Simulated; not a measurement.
## RbBr: pressure against volume, fitted and tested on a withheld row

The database entry behind the starting cell differs from later determinations by our own check (about 0.5 % short), so it need not match the best structure at ambient conditions.

System: RbBr, 1 Rb and 1 Br in the cell, space group Fm-3m. From the study “RbBr (Fm-3m): a volume series of phonon spectra”.

Method: DFT PBE, scalar-relativistic, plane waves, PAW. Settings shared by all rows: cutoff 420 eV, 8×8×8 k-mesh, fixed occupations.

Each row is one run; the cell is scaled evenly and the fractional positions agree within 0.0002.

Results; the value marked ? is withheld (times on 2 threads of Arm Neoverse V1, shared host):

```csv
volume (Å³/atom),pressure (GPa),time
41.899,0.3921,1.5 s
42.547,?,1.1 s
43.843,-0.1677,1.1 s
44.491,-0.3233,1.1 s
45.354,-0.5105,1.1 s
```

Fit the rows given and predict the pressure at volume = 42.547 Å³/atom.

**Law.** The bulk modulus is B = −dP/d ln V, and it changes with volume, so the pressure is fitted as a parabola in u = ln(V/43.843). In symbols, P = c0 + c1 u + c2 u², with pressure in GPa.

**Fit.** Least squares on 4 rows gives c0 = -0.167362, c1 = -11.0687 and c2 = 27.9193.

| volume (Å³/atom) | u | computed | fit | computed − fit |
| --- | --- | --- | --- | --- |
| 41.899 | -0.045353 | 0.3921 | 0.39207 | 0.00003 |
| 43.843 | 0 | -0.1677 | -0.16736 | -0.00034 |
| 44.491 | 0.014672 | -0.3233 | -0.32375 | 0.00045 |
| 45.354 | 0.033883 | -0.5105 | -0.51035 | -0.00015 |

At V = 43.843, where u = 0, the slope gives B = −dP/d ln V = 11.1 GPa. The fit crosses zero pressure at u = -0.0146, V = 43.21 Å³/atom.

**Prediction.** At volume = 42.547 Å³/atom, u = -0.030006, so the law predicts 0.18990 GPa. The computed value is 0.1887 GPa, 0.00120 below the prediction (0.6 % of it). The row lies between fitted rows, so this is an interpolation.

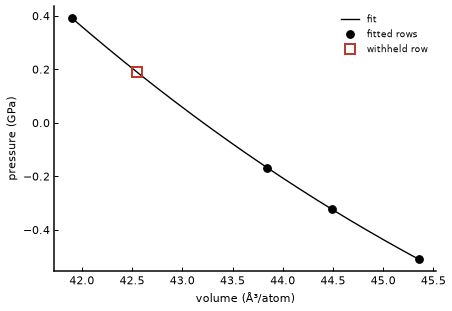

The rows, the fitted law and the withheld row.

[Logs are printed without paths, hosts, clocks, repeated set-up lines and the standing remarks that a program may print on its own settings, such as how far it seeks lower states.]

[Hosts, paths, dates, database ids (printed as entryN), source tags and the programs' standing remarks are cut or masked in the printed files.]

[A step with changed settings may run another functional than the one named; its input shows which.]
